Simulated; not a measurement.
TiO2: single-point calculation

System: TiO2 (I4/m, 12 atoms in the cell).
Method: DFT PBE+U, scalar-relativistic, plane waves, PAW, Ueff = 4 eV on Ti d, no spin polarisation.

The structure derives from a Materials Project entry. Figures and captions count atoms from 1; the log counts them from 0 in places.

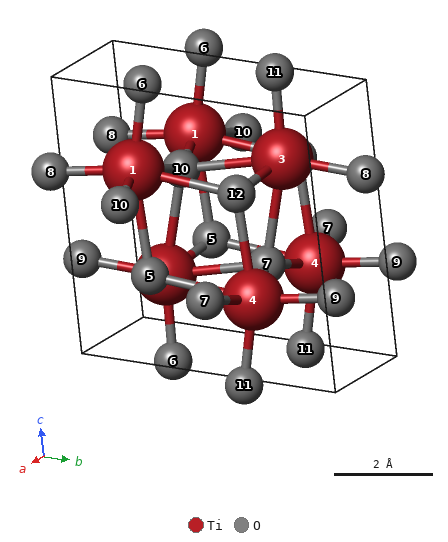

Figure 1. The structure as given in the input (ball-and-stick view of the reduced cell, seen slightly off an axis; bonded neighbours outside the cell are drawn too; atoms are numbered from 1 in the order of the input). An atom can appear more than once, as a periodic image. Near neighbours in the periodic cell (some may lie outside the picture): Ti has 6 O at 1.80 to 2.26 Å; O has 4 Ti at 1.95 to 2.26 Å; O has 2 Ti at 1.80 to 1.81 Å.

## Input
```yaml
crystal:
  lattice:
    - [-4.3507577183, 4.3507577183, 1.8875555959]
    - [4.3507577183, -4.3507577183, 1.8875555959]
    - [4.3507577183, 4.3507577183, -1.8875555959]
  atoms:
    - { symbol: Ti, position: [0.2922817, 0.00285525, 0.29513695] }
    - { symbol: Ti, position: [0.00285525, 0.7077183, 0.71057354] }
    - { symbol: Ti, position: [0.99714475, 0.2922817, 0.28942646] }
    - { symbol: Ti, position: [0.7077183, 0.99714475, 0.70486305] }
    - { symbol: O, position: [0.49886382, 0.15078472, 0.64964854] }
    - { symbol: O, position: [0.16166201, 0.8403974, 0.00205942] }
    - { symbol: O, position: [0.15078471, 0.50113618, 0.65192089] }
    - { symbol: O, position: [0.15960259, 0.16166201, 0.32126461] }
    - { symbol: O, position: [0.8403974, 0.83833799, 0.67873539] }
    - { symbol: O, position: [0.84921528, 0.49886382, 0.34807911] }
    - { symbol: O, position: [0.83833799, 0.15960259, 0.99794058] }
    - { symbol: O, position: [0.50113618, 0.84921529, 0.35035146] }
basis:
  ecutwfc: 420
kpoints:
  mp_grid: { grid: [8, 8, 8] }
hamiltonian:
  xc: pbe
  hubbard: { sites: [{ species: Ti, l: d, u_eff: 4.0 }] }
scf:
  occupations: { method: gaussian, width: 0.02 }
output:
  forces: true
  stress: true
  eigenvalues: true
  populations: true
  write_density: true
  write_potential: true
  elf: true
  volumetric_format: npy
```

Command:
```bash
dft run input.yaml --threads 4 --pin off --max-ram 9216MiB --backend cpu --events-out ev --progress --plain --runs-dir out
```

## The program's output
```
Ti: projections on atomic orbitals take those of the free atom [Ne] 3s2 3p6 3d2 4s2, of charge +0.00 (hamiltonian.pseudopotentials.projection_atoms); the dataset's partial waves leave at most 4.1e-7 of an orbital's norm unspanned inside its sphere
O: projections on atomic orbitals take those of the free atom [He] 2s2 2p4, of charge +0.00 (hamiltonian.pseudopotentials.projection_atoms); the dataset's partial waves leave at most 1.9e-8 of an orbital's norm unspanned inside its sphere
Engine: dft, aarch64-unknown-linux-gnu
Pseudopotentials: kind: paw
Pseudopotential: Ti, paw, valence charge 12, recommended cutoff 420 eV (normal), Ti.paw
Pseudopotential: O, paw, valence charge 6, recommended cutoff 420 eV (normal), O.paw
Functional definition: PBE
  parameter kappa = 0.804
  parameter beta = 0.06672455060314922
  exchange = pbe_x(kappa = kappa, mu = beta*pi^2/3)
  correlation = pbe_c(beta = beta)
Crystal: 12 atoms, lattice volume = 142.919 Å³
Basis set: ecut = 420 eV, 2795 PW (Γ), exchange–correlation on 90×90×90 points (8 copies of the dense FFT grid, shifted against one another)
Bands: 60, of which v1, the nominal top of the filled ones, is band 48 counted from 1 (47 counted from 0)
Symmetry: 8 space group operations
Space group: I4/m (ITA 87), of the structure as read, at distance tolerance 5.2e-5 Å
k-points: 78 of 512
Non-local potential: Ti, projectors of the file, l = 0: 3, l = 1: 2, l = 2: 3, l = 3: 1
Non-local potential: O, projectors of the file, l = 0: 2, l = 1: 2, l = 2: 1
PAW form: soft (Blöchl's): semilocal exchange-correlation on the pseudo side does not see the compensation charge
PAW one-centre angular grid: Ti, 590 points (default); XC on 64 Gauss nodes
PAW one-centre angular grid: O, 110 points (default); XC on 64 Gauss nodes
Initial density: superposition of atomic densities (chi_scale 0.1, normalization cell, long waves of neutral atoms under a Hubbard term (reshape's long-wave potential 0.09 eV rms, cloud 2.26 Å wide))
Initial wavefunctions: pseudopotential atomic-orbital guess
Functional: x = pbe(κ = 0.804, μ = 0.2195149727645171), c = pbe(β = 0.06672455060314922)
SCF iter   1: F=—  HF=-14542.473689 eV  |F-HF|=—  |Δ(HF+E_count)|=         —  Δρ=8.49e-2  dr2=1.06e1  ethr=3.10e-3  ⟨swp⟩=5.1  Hψ=17540  notcnv=0  defer=6
preconditioner: auto → Resta (q_TF=auto, 2.553 Å⁻¹)  ε∞=6.4  [insulator: Δε(μ)=2.685 eV  Ē_g=10.674 eV  σ=0.020 eV  W_gap=1.00  n_scr=44 (ndim 8)  ℏωp=24.8 eV  f_vac=0.052  D(μ)=0.00/eV (n_scr^D=0)  ε∞_Penn≈6.4]
SCF iter   2: F=—  HF=-14541.133982 eV  |F-HF|=—  |Δ(HF+E_count)|=    1.34e0  Δρ=5.08e-2  dr2=3.04e0  ethr=3.10e-3  ⟨swp⟩=2.5  Hψ=8521  notcnv=0  defer=409
SCF iter   3: F=—  HF=-14540.888060 eV  |F-HF|=—  |Δ(HF+E_count)|=   2.46e-1  Δρ=2.39e-2  dr2=8.12e-1  ethr=3.10e-3  ⟨swp⟩=2.0  Hψ=6633  notcnv=0  defer=409
SCF iter   4: F=—  HF=-14540.923399 eV  |F-HF|=—  |Δ(HF+E_count)|=   3.53e-2  Δρ=1.28e-2  dr2=3.24e-1  ethr=8.46e-4  ⟨swp⟩=2.1  Hψ=8079  notcnv=0  defer=391
SCF iter   5: F=—  HF=-14540.892085 eV  |F-HF|=—  |Δ(HF+E_count)|=   3.13e-2  Δρ=2.98e-3  dr2=3.30e-2  ethr=3.38e-4  ⟨swp⟩=2.0  Hψ=6894  notcnv=0  defer=391
SCF iter   6: F=—  HF=-14540.903286 eV  |F-HF|=—  |Δ(HF+E_count)|=   1.12e-2  Δρ=1.39e-3  dr2=5.65e-3  ethr=3.44e-5  ⟨swp⟩=2.0  Hψ=6856  notcnv=0  defer=396
SCF iter   7: F=—  HF=-14540.909951 eV  |F-HF|=—  |Δ(HF+E_count)|=   6.66e-3  Δρ=4.02e-4  dr2=4.03e-4  ethr=5.89e-6  ⟨swp⟩=2.0  Hψ=6623  notcnv=0  defer=396
SCF iter   8: F=—  HF=-14540.911098 eV  |F-HF|=—  |Δ(HF+E_count)|=   1.15e-3  Δρ=1.06e-4  dr2=2.38e-5  ethr=4.20e-7  ⟨swp⟩=2.1  Hψ=6311  notcnv=0  defer=396
SCF iter   9: F=—  HF=-14540.911148 eV  |F-HF|=—  |Δ(HF+E_count)|=   5.01e-5  Δρ=2.87e-5  dr2=1.57e-6  ethr=2.48e-8  ⟨swp⟩=2.4  Hψ=6770  notcnv=0  defer=396
SCF iter  10: F=—  HF=-14540.911150 eV  |F-HF|=—  |Δ(HF+E_count)|=   2.55e-6  Δρ=1.38e-5  dr2=3.10e-7  ethr=1.63e-9  ⟨swp⟩=2.0  Hψ=7694  notcnv=0  defer=396
SCF iter  11: F=—  HF=-14540.911151 eV  |F-HF|=—  |Δ(HF+E_count)|=   1.33e-7  Δρ=9.87e-6  dr2=1.14e-7  ethr=1.04e-10  ⟨swp⟩=16.6  Hψ=35085  notcnv=0
SCF iter  12: F=-14540.911151 eV  HF=-14540.911151 eV  |F-HF|=4.63e-9  |Δ(HF+E_count)|=   5.13e-9  Δρ=1.61e-6  dr2=3.75e-9  ethr=1.04e-10  ⟨swp⟩=8.3  Hψ=26971  notcnv=0
SCF 1 converged in 12 iterations: F = -14540.911151 eV  dr2 = 3.75e-9
  greatest PAW one-centre occupation: 0.999 electrons in one spin orbital (limit 2), on the Ti atom at site 3 (counted from 0), in its partial waves of l = 0
```

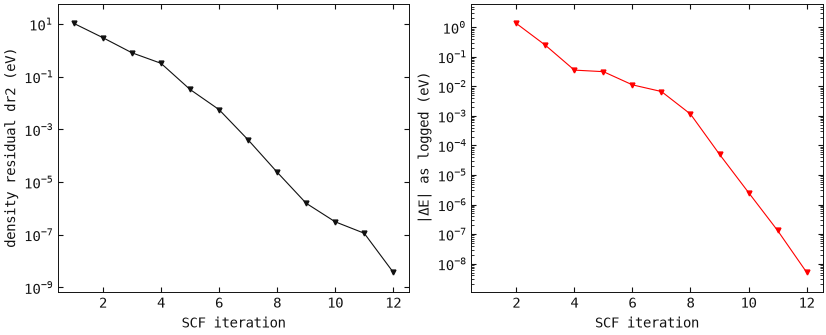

Figure 2. Convergence of the self-consistent field: density residual dr2 and size of the energy change against the SCF iteration. The residual falls at every step.

```
SCF converged after 12 iterations
Free energy (F): -14540.911151 eV
Harris-Foulkes:  -14540.911151 eV  (|F-HF|=4.63e-9)
Internal energy: -14540.911151 eV  (E = F + TS)
E sigma→0 (E₀):  -14540.911151 eV
Fermi energy:    8.224933 eV
--- Per-component energies (eV) ---
  E_band       = -970.842982
  E_kinetic    = 2494.935866
  E_local      = -7958.920937  (includes V_loc(G=0)·N_el)
  E_nonlocal   = 390.036035
  E_hartree    = 3145.919672
  E_xc         = -985.735230
  E_vxc        = -1248.120275  (∫ρ·V_xc dr)
  E_hubbard    = 13.268872  (on-site DFT+U / exact-exchange correction)
  E_vhub       = 9.342398  (the Hubbard potential's part of the band-sum identity)
  E_paw        = -5443.133399  (= ΣΔE_a)
  E_vpaw       = -949.973801  (= ΣTr[D̂ρ^β])
  E_aug_tail   = 0.020388  (compensation charges beyond the density's cutoff)
  E_ewald      = -6197.302418
  E_smearing   = -0.000000  (= −TS)
  E_closure    = -0.000000  (closes the sum)
  Σ components = -14540.911151   (vs F -14540.911151, Δ=0.00e0)
--- Forces (eV/Å), atoms counted from 1 ---
  atom   1  Ti     0.01222087    -0.21321380     0.00000000
  atom   2  Ti     0.21321380     0.01222087     0.00000000
  atom   3  Ti    -0.21321380    -0.01222087     0.00000000
  atom   4  Ti    -0.01222087     0.21321380     0.00000000
  atom   5  O     -0.05406343     0.02056178     0.00000000
  atom   6  O     -0.02345346    -0.01168340    -0.00000000
  atom   7  O     -0.02056178    -0.05406343     0.00000000
  atom   8  O     -0.01168340     0.02345346     0.00000000
  atom   9  O      0.01168340    -0.02345346    -0.00000000
  atom  10  O      0.02056178     0.05406343     0.00000000
  atom  11  O      0.02345346     0.01168340    -0.00000000
  atom  12  O      0.05406343    -0.02056178     0.00000000
  max |Σ_I F_I| component: 1.73e-17 eV/Å
--- Stress (GPa, compression-positive) ---
        5.418865      -0.000000       0.000000
        0.000000       5.418865       0.000000
        0.000000       0.000000       7.818475
  P = ⅓ Tr σ = 6.2187 GPa (62.187 kbar)
--- Band table (eV; the first three rows and the last of 78) ---
  k-point 0: bands = ["-50.2521", "-50.2301", "-50.2301", "-50.2180", "-26.6193", "-26.6058", "-26.5832", "-26.5832", "-26.4779", "-26.4323", "-26.4322", "-26.4322", "-26.4125", "-26.4125", "-26.3900", "-26.3888", "-10.9009", "-9.8781", "-9.8781", "-9.5850", "-9.1433", "-9.0381", "-8.8237", "-8.8237", "2.5046", "2.7057", "2.8469", "3.1153", "3.1153", "3.4075", "3.8520", "4.0001", "4.2455", "4.2455", "4.3058", "4.3058", "5.1060", "5.2136", "5.2136", "5.6129", "5.8051", "5.8051", "5.8250", "5.8759", "6.0748", "6.0877", "6.0877", "6.4436", "9.2958", "10.5322", "10.5322", "10.5480", "10.7847", "10.7847", "11.2589", "11.3900", "11.9708", "12.0732", "12.0732", "12.1556"]
  k-point 1: bands = ["-50.2518", "-50.2307", "-50.2300", "-50.2182", "-26.6164", "-26.6026", "-26.5826", "-26.5771", "-26.4784", "-26.4361", "-26.4327", "-26.4317", "-26.4194", "-26.4121", "-26.3916", "-26.3895", "-10.8869", "-9.8852", "-9.8690", "-9.5858", "-9.1483", "-9.0505", "-8.8323", "-8.8177", "2.5167", "2.7048", "2.8098", "3.0988", "3.2292", "3.4034", "3.7669", "3.9428", "4.2991", "4.2996", "4.3116", "4.3902", "5.0629", "5.1965", "5.2083", "5.6266", "5.7200", "5.8103", "5.8274", "5.8739", "6.0151", "6.0689", "6.1089", "6.4814", "9.3509", "10.4590", "10.5028", "10.5670", "10.7564", "10.9126", "11.2458", "11.4747", "11.9057", "12.0657", "12.0830", "12.1726"]
  k-point 2: bands = ["-50.2510", "-50.2321", "-50.2299", "-50.2187", "-26.6122", "-26.5949", "-26.5758", "-26.5599", "-26.4797", "-26.4487", "-26.4385", "-26.4339", "-26.4304", "-26.4110", "-26.3975", "-26.3883", "-10.8513", "-9.9042", "-9.8465", "-9.5880", "-9.1666", "-9.0708", "-8.8538", "-8.8065", "2.5475", "2.7029", "2.7854", "3.0575", "3.3960", "3.4531", "3.6629", "3.8317", "4.2833", "4.3262", "4.4035", "4.6377", "4.9691", "5.1554", "5.1962", "5.5234", "5.6599", "5.8067", "5.8316", "5.8678", "5.8744", "6.0777", "6.1408", "6.5123", "9.5025", "10.3471", "10.4112", "10.6619", "10.7528", "11.1255", "11.2146", "11.6383", "11.7699", "12.0488", "12.0636", "12.0904"]
  k-point 77: bands = ["-50.2476", "-50.2329", "-50.2329", "-50.2215", "-26.5380", "-26.5339", "-26.5339", "-26.5333", "-26.5103", "-26.4849", "-26.4657", "-26.4657", "-26.4615", "-26.4321", "-26.4321", "-26.3836", "-10.6980", "-9.8555", "-9.8555", "-9.5978", "-9.1690", "-9.1690", "-9.0511", "-8.7480", "2.6621", "2.6929", "2.9088", "3.0900", "3.0900", "3.5817", "3.9721", "4.2995", "4.2995", "4.3175", "4.5564", "4.5564", "5.0170", "5.0686", "5.0686", "5.1510", "5.3952", "5.4570", "5.7764", "5.8461", "5.8461", "5.8821", "5.8821", "7.1541", "10.3422", "10.4562", "10.4562", "10.6817", "10.8874", "11.0698", "11.0698", "11.1297", "11.7411", "11.9902", "11.9902", "11.9961"]
Occupation matrices written to [file]
--- Löwdin populations: 12 sites ---
  site symbol       q [e]
     0     Ti     10.5291
     1     Ti     10.5291
     2     Ti     10.5291
     3     Ti     10.5291
     4      O      6.7733
     5      O      6.6059
     6      O      6.7733
     7      O      6.6059
     8      O      6.6059
     9      O      6.7733
    10      O      6.6059
    11      O      6.7733
  spilling = 0.003821 (of n_electrons = 96.000000)
```

## File populations.tsv
```
# site	symbol	l	j	q
# orbitals = lowdin
# n_electrons = 96.000000
# spilling = 0.003821
# projection_atom_Ti: [Ne] 3s2 3p6 3d2 4s2
# projection_atom_O: [He] 2s2 2p4
0	Ti	0_3S	-	1.930030
0	Ti	0_4S	-	0.441620
0	Ti	1_3P	-	5.980652
0	Ti	2_3D	-	2.176823
1	Ti	0_3S	-	1.930030
1	Ti	0_4S	-	0.441620
1	Ti	1_3P	-	5.980652
1	Ti	2_3D	-	2.176823
2	Ti	0_3S	-	1.930030
2	Ti	0_4S	-	0.441620
2	Ti	1_3P	-	5.980652
2	Ti	2_3D	-	2.176823
3	Ti	0_3S	-	1.930030
3	Ti	0_4S	-	0.441620
3	Ti	1_3P	-	5.980652
3	Ti	2_3D	-	2.176823
4	O	0_2S	-	1.758275
4	O	1_2P	-	5.015025
5	O	0_2S	-	1.753067
5	O	1_2P	-	4.852796
6	O	0_2S	-	1.758275
6	O	1_2P	-	5.015025
7	O	0_2S	-	1.753067
7	O	1_2P	-	4.852796
8	O	0_2S	-	1.753067
8	O	1_2P	-	4.852796
9	O	0_2S	-	1.758275
9	O	1_2P	-	5.015025
10	O	0_2S	-	1.753067
10	O	1_2P	-	4.852796
11	O	0_2S	-	1.758275
11	O	1_2P	-	5.015025
```

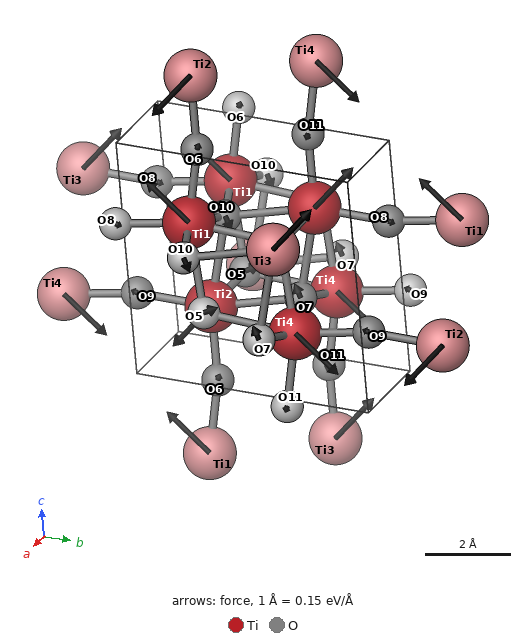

Figure 3. Forces on the atoms as black arrows (ball-and-stick view of the reduced cell, seen slightly off an axis; neighbours outside the cell are drawn fainter; atoms are numbered from 1 in the order of the input). The largest act on all 4 Ti atoms (0.21 eV/Å). The geometry is not a stationary point of this energy.

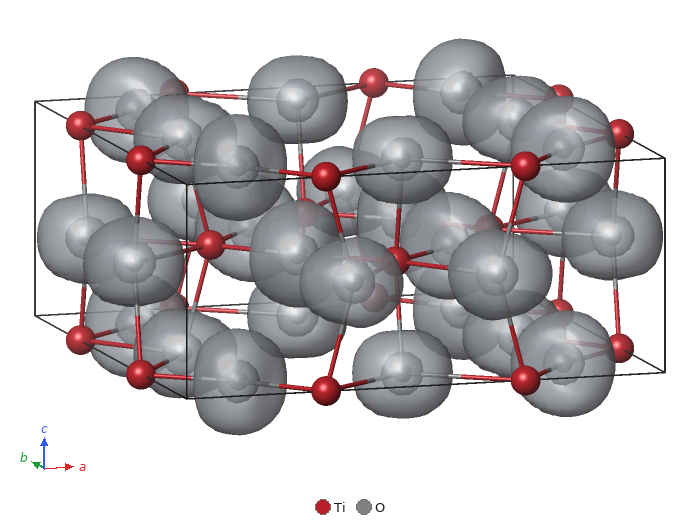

Figure 4. Isosurface of the electron localisation function at 0.7 (grey), seen slightly off an axis. Only the valence region is drawn (cores and ρ < 0.01 e/Å³ removed). Sticks mark near contacts. The outline is the cell set on symmetry axes. Along the contacts the grid gives the following. Ti–O (1.80 Å): the ELF is about 0.25 at the midpoint. Ti–O (1.95 Å): the ELF is about 0.20 at the midpoint. In a PAW calculation such maps are meaningful between the atoms, not at the nuclei.

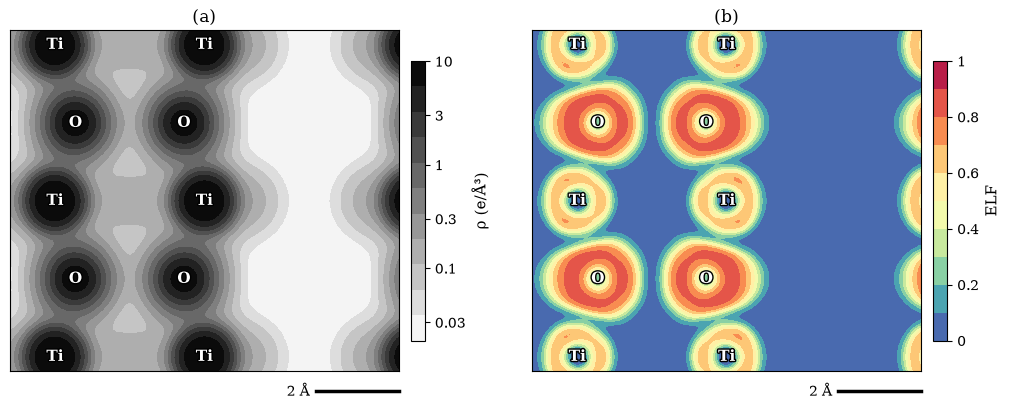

Figure 5. (a) valence electron density; (b) ELF on the (010) plane of the conventional cell. Atoms in the plane: Ti and O. Ti–O (1.95 Å): the density is about 0.71 e/Å³ at the midpoint; the ELF is about 0.20 at the midpoint. The density dies away to nearly zero in the voids. The strong features right at Ti lie inside the PAW spheres (semicore, d or f shells) and say nothing about bonding.

## Key numbers

- outcome: converged
- space group (tolerance 0.01 Å): I4/m (87)
- electrons treated: 96
- free energy: −14540.9112 eV
- Fermi energy: 8.225 eV
- gap on the k-point mesh: 2.14 eV
- pressure: 6.22 GPa
- largest force (length of the vector): 0.214 eV/Å
- hardware: 4 threads of Arm Neoverse N1, 98 GiB of memory available, shared host
- wall time: 42 s (CPU time 2.7 min)
- peak memory: 1.2 GiB

## Notes

The cell is under a pressure of 6.2 GPa at this level, so it is not at its equilibrium volume.
